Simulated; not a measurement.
# Neighbours in O₂, shell by shell

O₂ in the tetragonal space group P4/mmm, with a = 1.769 Å and c = 3.695 Å. Cell and atoms were relaxed with PBEsol.

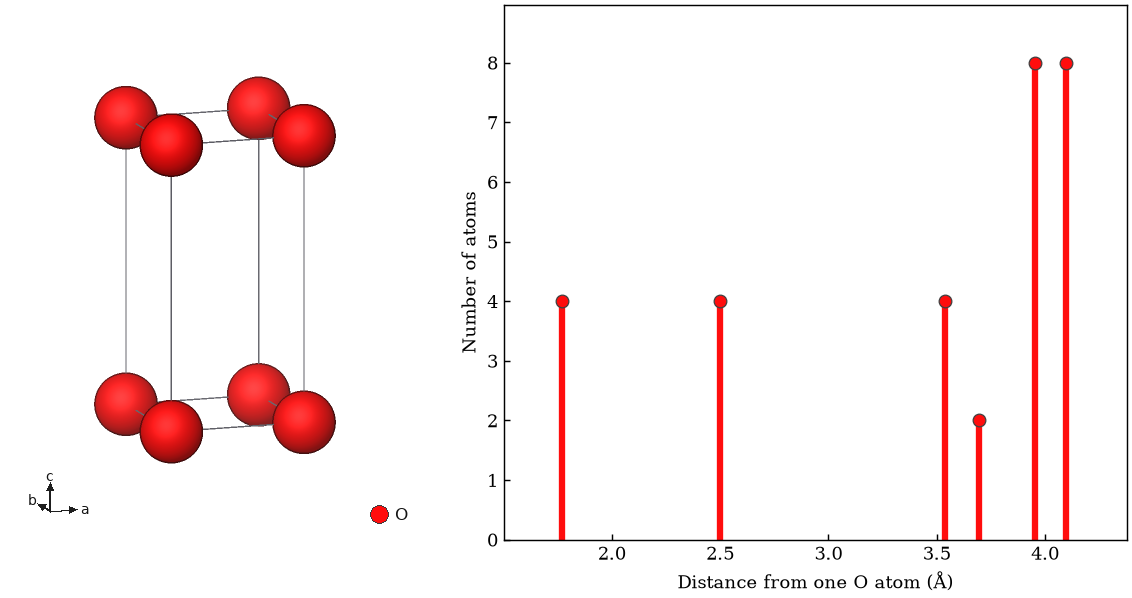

Counting outward from one O, the atoms come in shells: 4 O at 1.77 Å, 4 O at 2.50 Å, 4 O at 3.54 Å and 2 O at 3.69 Å. A pair distribution function has its peaks at these distances, each broadened by the atoms' motion.

| distance (Å) | element | atoms |
| --- | --- | --- |
| 1.769 | O | 4 |
| 2.501 | O | 4 |
| 3.537 | O | 4 |
| 3.695 | O | 2 |
| 3.955 | O | 8 |
| 4.096 | O | 8 |

Whether O₂ takes this structure at room conditions isn't tested here.

Run time: 1.5 s on 4 threads of Arm Neoverse V2, shared host (cell relaxation, PBEsol, O, 1 atom, k-mesh 20×20×10, cutoff 420 eV).
